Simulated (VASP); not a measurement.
# Match the bands to the compounds

ZnSe and CdSe in one structure type (F4̄3m), both computed with TB-mBJ in VASP. They differ in one element alone, Zn and Cd, which stand in one column of the periodic table. Each panel has its zero at its own valence-band top.

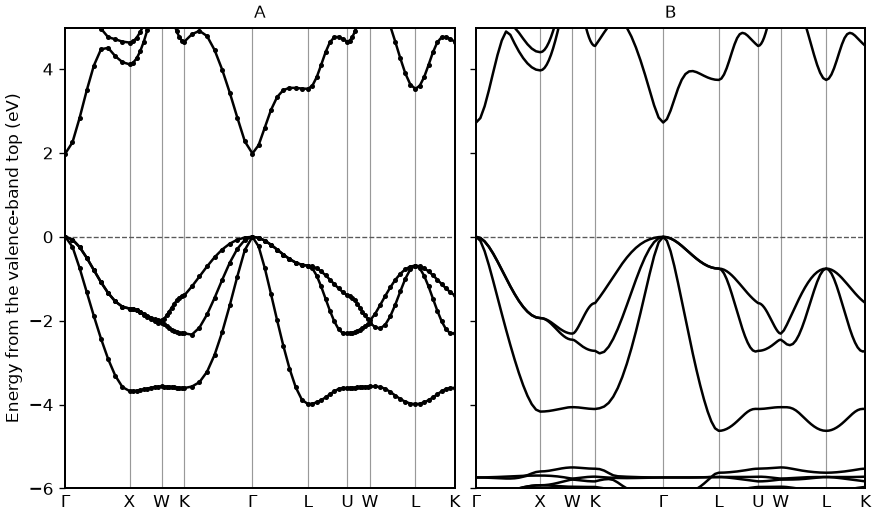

**Which panel shows which compound? The gap falls down the column in these runs.**

A is CdSe and B is ZnSe.

| compound | a (Å) | gap on the path (eV) | kind | valence top | conduction bottom |
| --- | --- | --- | --- | --- | --- |
| ZnSe | 5.69 | 2.72 | direct | Γ | Γ |
| CdSe | 6.05 | 1.99 | direct | Γ | Γ |

Both gaps are direct on this path. Spin–orbit coupling is left out, which matters most for the heaviest of them.

Measured cost of the runs behind these results (VASP, SCF and bands, TB-mBJ, 2 atoms), on shared hosts:

| formula | k-mesh | cutoff | hardware | wall time |
| --- | --- | --- | --- | --- |
| ZnSe | 8×8×8 | 400 eV | 2 MPI ranks of AMD EPYC 7R43 (Zen 3) | 85 s |
| CdSe | 6×6×6 | 350 eV | 4 MPI ranks of Intel Xeon Platinum 8259CL at 2.50GHz (Skylake/Cascade Lake) | 30 s |
